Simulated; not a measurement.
## Run report: WS$_{2}$, single-point calculation

- system: WS$_{2}$ (slab, 12 atoms in the cell)
- method: DFT, PBEsol, dispersion d3bjatm, plane waves, PAW, no spin polarisation

The structure derives from an entry of the Crystallography Open Database. Figures and captions count atoms from 1; the log counts them from 0 in places.

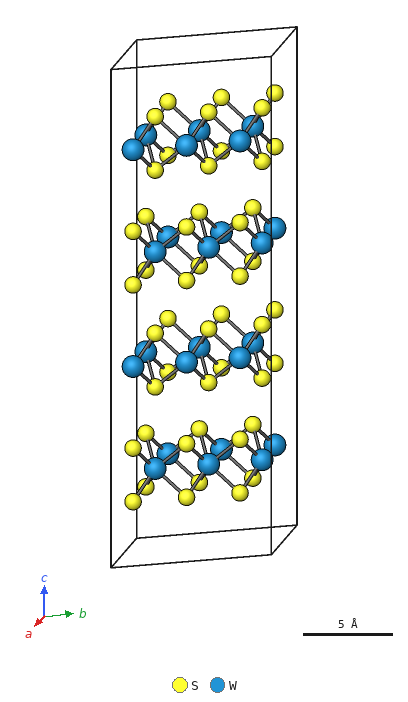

*The input geometry (ball-and-stick view of the 2 × 3 repeat of the cell, with the vacuum cut short, seen slightly off an axis).*

**The input**
```yaml
crystal:
  lattice:
    - [3.1461313888, 0.0, 0.0]
    - [-1.5730656944, 2.7246297063, 0.0]
    - [0.0, 0.0, 37.1727317883]
  atoms:
    - { symbol: S, position: [0.6666666667, 0.3333333333, 0.2017607972] }
    - { symbol: W, position: [0.3333333333, 0.6666666667, 0.2439306048] }
    - { symbol: S, position: [0.6666666667, 0.3333333333, 0.2861004123] }
    - { symbol: S, position: [0.3333333333, 0.6666666667, 0.3724737274] }
    - { symbol: W, position: [0.6666666667, 0.3333333333, 0.4146435349] }
    - { symbol: S, position: [0.3333333333, 0.6666666667, 0.4568133425] }
    - { symbol: S, position: [0.6666666667, 0.3333333333, 0.5431866575] }
    - { symbol: W, position: [0.3333333333, 0.6666666667, 0.5853564651] }
    - { symbol: S, position: [0.6666666667, 0.3333333333, 0.6275262726] }
    - { symbol: S, position: [0.3333333333, 0.6666666667, 0.7138995877] }
    - { symbol: W, position: [0.6666666667, 0.3333333333, 0.7560693952] }
    - { symbol: S, position: [0.3333333333, 0.6666666667, 0.7982392028] }
  symmetry: { detect: false }
basis:
  ecutwfc: 420
kpoints:
  mp_grid: { grid: [9, 9, 1] }
hamiltonian:
  xc: pbesol
  dispersion: d3bjatm
scf:
  occupations: { method: gaussian, width: 0.05 }
  mixing: { algorithm: anderson, beta: 0.3 }
output:
  forces: true
  eigenvalues: true
  stress: true
efield:
  axis: 3
  dipole_correction: true
  ramp_width: 0.04
```

Run as:
```bash
dft run input.yaml --threads 1 --pin off --max-ram 2560MiB --backend cpu --events-out ev --progress --plain --runs-dir out
```

**What the program printed**
```
Engine: dft, x86_64-unknown-linux-gnu
Pseudopotentials: kind: paw
Pseudopotential: S, paw, valence charge 6, recommended cutoff 420 eV (normal), S.paw
Pseudopotential: W, paw, valence charge 14, recommended cutoff 420 eV (normal), W.paw
Functional definition: PBEsol
  exchange = pbesol_x
  correlation = pbesol_c
Crystal: 12 atoms, lattice volume = 318.646 Å³
Basis set: ecut = 420 eV, 6137 PW (Γ), exchange–correlation on 48×48×500 points (8 copies of the dense FFT grid, shifted against one another)
Bands: 64, of which v1, the nominal top of the filled ones, is band 52 counted from 1 (51 counted from 0)
Symmetry: 1 space group operations
k-points: 41 of 81 (time reversal used)
Non-local potential: S, projectors of the file, l = 0: 2, l = 1: 2, l = 2: 2
Non-local potential: W, projectors of the file, l = 0: 3, l = 1: 2, l = 2: 2, l = 3: 1
PAW form: soft (Blöchl's): semilocal exchange-correlation on the pseudo side does not see the compensation charge
PAW frozen core: S, regenerated for the run's functional, and the local potential with it (the file was generated under x = pbe(κ = 0.804, μ = 0.2195149727645171), c = pbe(β = 0.06672455060314922))
PAW frozen core: W, regenerated for the run's functional, and the local potential with it (the file was generated under x = pbe(κ = 0.804, μ = 0.2195149727645171), c = pbe(β = 0.06672455060314922))
PAW one-centre angular grid: S, 110 points (default); XC on 64 Gauss nodes
PAW one-centre angular grid: W, 590 points (default); XC on 64 Gauss nodes
Initial density: superposition of atomic densities (neutral atoms: chi_scale 0, normalization atom), corrected by the library's trained network
Initial wavefunctions: pseudopotential atomic-orbital guess
Functional: x = pbesol(κ = 0.804, μ = 0.12345679012345678), c = pbesol(β = 0.046)
SCF iter   1: F=—  HF=-48120.190646 eV  |F-HF|=—  |Δ(HF+E_count)|=         —  Δρ=7.38e-3  dr2=3.67e-1  ethr=1.77e-3  p=0.000 e·Å  D=9.96e-14 V/Å  ΔV_dip=-0.00 eV  dr2_dipole=7.16e-7  V_vac-E_F(+/−)=4.77/4.77 eV  ⟨swp⟩=7.3  Hψ=12295  notcnv=0
efield: sawtooth ramp at fractional position 0.9800 (placed from the atoms, in the widest stretch of the axis that holds none; the zero of the levels goes with the place), width 0.0400; the density the first Hamiltonian is built on has a dipole p = 0.000 e·Å; the dipole correction subtracts the counter field D = 9.96e-14 V/Å, which shifts the + side's vacuum level by -0.00 eV against the − side's; the planar-averaged density in the ramp window peaks in size at 4.5e-5 e/Å³
preconditioner: auto → Resta (q_TF=auto, 2.264 Å⁻¹)  ε∞=5.4  [insulator: Δε(μ)=1.279 eV  Ē_g=8.401 eV  σ=0.050 eV  W_gap=1.00  n_scr=26 (ndim 8)  ℏωp=17.7 eV  f_vac=0.322  D(μ)=0.00/eV (n_scr^D=0)  ε∞_Penn≈5.4  vacuum switching on, ρ_ref=5.1e-3 e/Å³]
SCF iter   2: F=—  HF=-48120.144530 eV  |F-HF|=—  |Δ(HF+E_count)|=   4.61e-2  Δρ=3.70e-3  dr2=4.44e-2  ethr=3.53e-4  p=0.000 e·Å  D=4.96e-5 V/Å  ΔV_dip=-0.00 eV  dr2_dipole=2.06e-7  V_vac-E_F(+/−)=4.74/4.74 eV  ⟨swp⟩=2.1  Hψ=3298  notcnv=0  defer=248  κ⁻¹=1.0e0(r=1)
SCF iter   3: F=—  HF=-48120.148262 eV  |F-HF|=—  |Δ(HF+E_count)|=   3.73e-3  Δρ=2.09e-3  dr2=7.57e-3  ethr=4.27e-5  p=0.000 e·Å  D=1.15e-5 V/Å  ΔV_dip=-0.00 eV  dr2_dipole=3.88e-11  V_vac-E_F(+/−)=4.71/4.71 eV  ⟨swp⟩=2.0  Hψ=3626  notcnv=0  defer=248  κ⁻¹=1.2e-3(r=2)
SCF iter   4: F=—  HF=-48120.152464 eV  |F-HF|=—  |Δ(HF+E_count)|=   4.20e-3  Δρ=8.73e-4  dr2=4.67e-3  ethr=7.28e-6  p=0.000 e·Å  D=1.70e-5 V/Å  ΔV_dip=-0.00 eV  dr2_dipole=2.53e-8  V_vac-E_F(+/−)=4.66/4.66 eV  ⟨swp⟩=3.6  Hψ=5656  notcnv=0  defer=248  κ⁻¹=2.6e-4(r=3)
SCF iter   5: F=—  HF=-48120.152211 eV  |F-HF|=—  |Δ(HF+E_count)|=   2.54e-4  Δρ=1.97e-4  dr2=1.90e-4  ethr=4.49e-6  p=0.000 e·Å  D=7.58e-7 V/Å  ΔV_dip=-0.00 eV  dr2_dipole=3.46e-10  V_vac-E_F(+/−)=4.64/4.64 eV  ⟨swp⟩=2.0  Hψ=3353  notcnv=0  defer=248  κ⁻¹=2.2e-5(r=4)
SCF iter   6: F=—  HF=-48120.152290 eV  |F-HF|=—  |Δ(HF+E_count)|=   7.90e-5  Δρ=9.41e-5  dr2=6.65e-5  ethr=1.82e-7  p=0.000 e·Å  D=1.89e-6 V/Å  ΔV_dip=-0.00 eV  dr2_dipole=3.69e-10  V_vac-E_F(+/−)=4.63/4.63 eV  ⟨swp⟩=2.3  Hψ=4338  notcnv=0  defer=248  κ⁻¹=2.9e-6(r=5)
SCF iter   7: F=—  HF=-48120.151838 eV  |F-HF|=—  |Δ(HF+E_count)|=   4.52e-4  Δρ=8.55e-5  dr2=5.08e-5  ethr=6.39e-8  p=0.000 e·Å  D=1.78e-6 V/Å  ΔV_dip=-0.00 eV  dr2_dipole=4.52e-10  V_vac-E_F(+/−)=4.62/4.62 eV  ⟨swp⟩=2.0  Hψ=3801  notcnv=0  defer=248  κ⁻¹=2.0e-6(r=6)
SCF iter   8: F=—  HF=-48120.151835 eV  |F-HF|=—  |Δ(HF+E_count)|=   3.00e-6  Δρ=4.12e-5  dr2=8.77e-6  ethr=4.88e-8  p=-0.000 e·Å  D=-7.06e-7 V/Å  ΔV_dip=0.00 eV  dr2_dipole=6.70e-11  V_vac-E_F(+/−)=4.62/4.62 eV  ⟨swp⟩=2.0  Hψ=3453  notcnv=0  defer=248  κ⁻¹=6.3e-7(r=7)
SCF iter   9: F=—  HF=-48120.151836 eV  |F-HF|=—  |Δ(HF+E_count)|=   8.84e-7  Δρ=1.01e-5  dr2=2.30e-7  ethr=8.43e-9  p=-0.000 e·Å  D=-4.77e-7 V/Å  ΔV_dip=0.00 eV  dr2_dipole=1.04e-12  V_vac-E_F(+/−)=4.61/4.61 eV  ⟨swp⟩=2.2  Hψ=3952  notcnv=0  defer=248  κ⁻¹=1.1e-7(r=7)
SCF iter  10: F=-48120.151836 eV  HF=-48120.151836 eV  |F-HF|=2.55e-8  |Δ(HF+E_count)|=   3.19e-7  Δρ=4.78e-6  dr2=8.75e-8  ethr=9.62e-11  p=-0.000 e·Å  D=-3.64e-7 V/Å  ΔV_dip=0.00 eV  dr2_dipole=2.64e-12  V_vac-E_F(+/−)=4.61/4.61 eV  ⟨swp⟩=13.1  Hψ=13256  notcnv=0
SCF 1 converged in 10 iterations: F = -48120.151836 eV  dr2 = 8.75e-8
  greatest PAW one-centre occupation: 1.000 electrons in one spin orbital (limit 2), on the W atom at site 1 (counted from 0), in its partial waves of l = 0
```

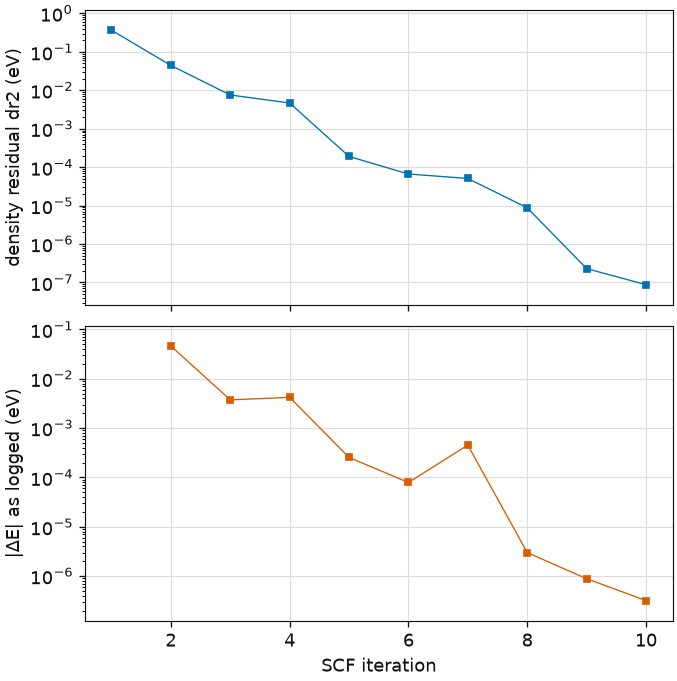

*Convergence of the self-consistent field: density residual dr2 and size of the energy change against the SCF iteration.*

The residual falls at every step.

```
SCF converged after 10 iterations
Stability not checked: this state was not tested for a lower state beside it, because the mixer in use, unlike msr1, does not test its closes by its own steps (another_mixer; see scf.mixing.algorithm and scf.lower_state_search)
Free energy (F): -48120.151836 eV
Harris-Foulkes:  -48120.151836 eV  (|F-HF|=2.55e-8)
Internal energy: -48120.151836 eV  (E = F + TS)
E sigma→0 (E₀):  -48120.151836 eV
Fermi energy:    6.550341 eV
Dipole field:    D = 0.000001 V/Å  (p = 0.000002 e·Å, saw-weighted, corrected)
Work function:   Φ+ = 4.6124 eV   Φ− = 4.6124 eV
Levels:          The Fermi level and band energies are counted from a zero that moves with the ramp; work functions are not
--- Per-component energies (eV) ---
  E_band       = -1332.797564
  E_kinetic    = 2667.834227
  E_local      = -84480.308904  (includes V_loc(G=0)·N_el)
  E_nonlocal   = 241.289317
  E_hartree    = 41224.128653
  E_xc         = -1834.957193
  E_vxc        = -1660.111442  (∫ρ·V_xc dr)
  E_paw        = -38418.121903  (= ΣΔE_a)
  E_vpaw       = -549.686002  (= ΣTr[D̂ρ^β])
  E_aug_tail   = -0.000266  (compensation charges beyond the density's cutoff)
  E_efield     = 0.000000  (sawtooth field / dipole correction)
  E_vefield    = 0.000000  (∫n·V_field dr)
  E_ewald      = 32482.459230
  E_disp       = -3.857762  (pairwise vdW)
  E_core_change = 1.382763  (= ΣΔE_core)
  E_smearing   = -0.000000  (= −TS)
  E_closure    = -0.000000  (closes the sum)
  Σ components = -48120.151836   (vs F -48120.151836, Δ=0.00e0)
--- Forces (eV/Å), atoms counted from 1 ---
  atom   1  S      0.00000010    -0.00000012     0.08242425
  atom   2  W     -0.00000012     0.00000009     0.05962305
  atom   3  S      0.00000018    -0.00000020     0.02493600
  atom   4  S     -0.00000016     0.00000018    -0.01516576
  atom   5  W      0.00000012    -0.00000013     0.00069674
  atom   6  S     -0.00000011     0.00000019     0.01685995
  atom   7  S      0.00000015    -0.00000016    -0.01685988
  atom   8  W     -0.00000012     0.00000011    -0.00069686
  atom   9  S      0.00000013    -0.00000016     0.01516624
  atom  10  S     -0.00000017     0.00000025    -0.02493659
  atom  11  W      0.00000013    -0.00000011    -0.05962334
  atom  12  S     -0.00000012     0.00000009    -0.08242341
  max |Σ_I F_I| component: 3.91e-7 eV/Å
--- Stress (GPa, compression-positive) ---
       -1.860922      -0.000001       0.000000
       -0.000001      -1.860924      -0.000000
        0.000000      -0.000000      -1.656124
  P = ⅓ Tr σ = -1.7927 GPa (-17.927 kbar)
--- Band table (eV; the first three rows and the last of 41) ---
  k-point 0: bands = ["-68.4220", "-68.4220", "-68.4207", "-68.4206", "-32.7365", "-32.7365", "-32.7350", "-32.7350", "-32.5389", "-32.5389", "-32.5389", "-32.5389", "-32.5372", "-32.5372", "-32.5372", "-32.5372", "-9.5464", "-9.5052", "-9.4557", "-9.4180", "-7.9134", "-7.8294", "-7.7338", "-7.6625", "-1.4390", "-1.2421", "-0.9880", "-0.7739", "2.4908", "2.5633", "2.5633", "2.5668", "2.5668", "2.5709", "2.5709", "2.5715", "2.5715", "2.9078", "3.4606", "3.8373", "3.8373", "3.8475", "3.8475", "3.8581", "3.8581", "3.8644", "3.8644", "4.0173", "4.9659", "5.3398", "5.6749", "5.8824", "8.3980", "8.3980", "8.3995", "8.3995", "8.4061", "8.4061", "8.4081", "8.4081", "8.5283", "8.5283", "8.5640", "8.5640"]
  k-point 1: bands = ["-68.4197", "-68.4197", "-68.4183", "-68.4183", "-32.7282", "-32.7282", "-32.7267", "-32.7267", "-32.5846", "-32.5846", "-32.5829", "-32.5829", "-32.5495", "-32.5495", "-32.5478", "-32.5478", "-9.3335", "-9.2924", "-9.2428", "-9.2051", "-7.8278", "-7.7479", "-7.6576", "-7.5907", "-1.1896", "-0.9955", "-0.7422", "-0.5260", "2.0391", "2.0455", "2.0521", "2.0563", "2.1442", "2.4564", "2.7693", "2.7749", "2.7806", "2.7806", "2.7827", "2.9802", "3.5158", "3.5275", "3.5397", "3.5473", "3.8821", "3.9564", "4.1302", "4.4185", "4.9518", "5.2340", "5.4552", "5.5776", "8.0423", "8.0936", "8.1677", "8.2308", "8.2427", "8.3299", "8.3364", "8.3367", "8.3399", "8.3685", "8.4158", "8.4530"]
  k-point 2: bands = ["-68.4137", "-68.4137", "-68.4124", "-68.4124", "-32.7071", "-32.7071", "-32.7056", "-32.7056", "-32.6988", "-32.6988", "-32.6971", "-32.6971", "-32.5761", "-32.5761", "-32.5744", "-32.5744", "-8.7503", "-8.7106", "-8.6623", "-8.6253", "-7.5944", "-7.5265", "-7.4515", "-7.3971", "-0.5982", "-0.4266", "-0.1980", "0.0002", "1.0181", "1.0388", "1.0709", "1.1116", "1.4412", "1.6432", "1.8160", "1.9123", "2.8747", "2.8880", "2.9029", "2.9129", "3.2934", "3.3055", "3.3174", "3.3243", "3.6110", "3.7415", "3.9497", "4.1727", "4.6191", "4.6867", "4.7275", "4.7401", "7.4548", "7.6321", "7.8732", "8.0272", "8.0692", "8.1144", "8.1200", "8.1594", "8.4040", "8.5555", "8.6921", "8.7822"]
  k-point 40: bands = ["-68.4036", "-68.4036", "-68.4022", "-68.4022", "-32.8675", "-32.8674", "-32.8657", "-32.8657", "-32.6709", "-32.6709", "-32.6694", "-32.6694", "-32.6434", "-32.6434", "-32.6417", "-32.6417", "-7.5160", "-7.4886", "-7.4545", "-7.4287", "-7.1068", "-7.0709", "-7.0355", "-7.0123", "-0.7943", "-0.7429", "-0.6825", "-0.6383", "0.2717", "0.2961", "0.3362", "0.3681", "0.8115", "0.9438", "1.0932", "1.2156", "1.8017", "1.8912", "1.9731", "2.0189", "3.1266", "3.1533", "3.1911", "3.2240", "3.4110", "3.4614", "3.5223", "3.5734", "4.5671", "4.5974", "4.6273", "4.6461", "7.7249", "7.8664", "8.0525", "8.2145", "8.6334", "8.6354", "8.6441", "8.6656", "8.9812", "9.1691", "9.3693", "9.5171"]
```

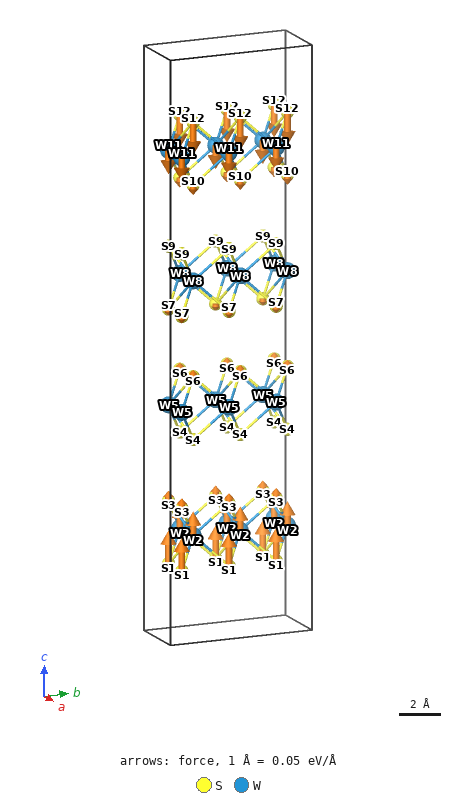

*Forces on the atoms as orange arrows (ball-and-stick view of the 2 × 3 repeat of the cell, with the vacuum cut short, seen slightly off an axis; atoms are numbered from 1 in the order of the input).*

The largest act on S1, S12 (0.08 eV/Å); W2, W11 (0.06 eV/Å); S3, S10 (0.02 eV/Å). The geometry is not a stationary point of this energy.

**Summary**

- outcome: converged
- electrons treated: 104
- free energy: −48120.1518 eV
- Fermi energy: 6.550 eV
- gap on the k-point mesh: 1.34 eV
- largest force (length of the vector): 0.082 eV/Å
- hardware: 1 thread of Intel Xeon @ 2.50GHz (Skylake/Cascade Lake), 32 GiB of memory available, shared host
- wall time: 1.7 min
- peak memory: 0.92 GiB

**Remarks**

Settings chosen away from the usual ones: scf.mixing.algorithm set to anderson; scf.mixing.beta set to 0.3; crystal.symmetry set to {"detect": false}; hamiltonian.dispersion set to d3bjatm. Spin–orbit coupling is left out, which matters for W.
